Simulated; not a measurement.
# Magnetic order in a calculation of Ca₃Co₂O₆

Ca₃Co₂O₆, trigonal, space group R3̄c (No. 167). Collinear spins, PBEsol+U. Red arrows stand for moments up, blue ones for moments down; the arrows' direction in space is only a way to draw them. Other atoms are drawn small. Thin lines mark a cell that repeats in the calculation.

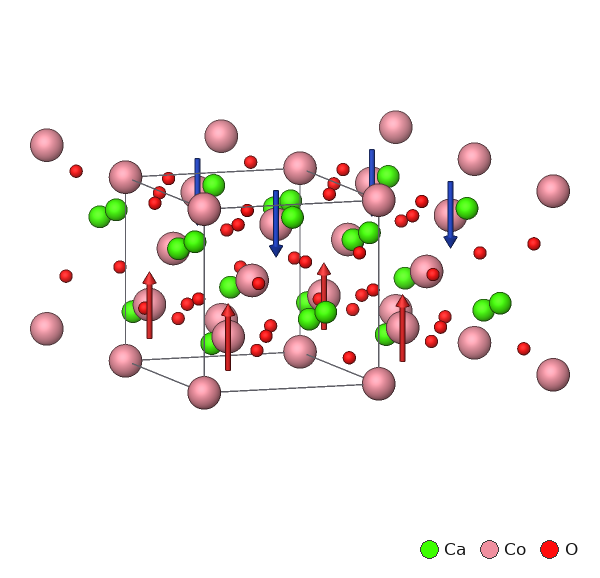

Two of the four Co atoms in this cell carry 2.86 μB each, as the program attributes them to the atoms. Weaker moments, up to 0.14 μB on O, have no arrow. Counted once each, as many moments point up as down, so the order is antiferromagnetic; the picture shows some atoms more than once. Seen from any one Co atom, both Co at 5.20 Å are antiparallel; all six Co at 5.50 Å are antiparallel; all six Co at 6.27 Å are parallel. One run doesn't tell whether another order has a lower energy.

Measured cost: 15 s on 1 × NVIDIA GB200 (shared by up to 2 runs) with 32 threads of Arm Neoverse V2, shared host (SCF, PBEsol+U, spin-polarised, Ca3Co2O6, 22 atoms, k-mesh 6×6×6, cutoff 420 eV).
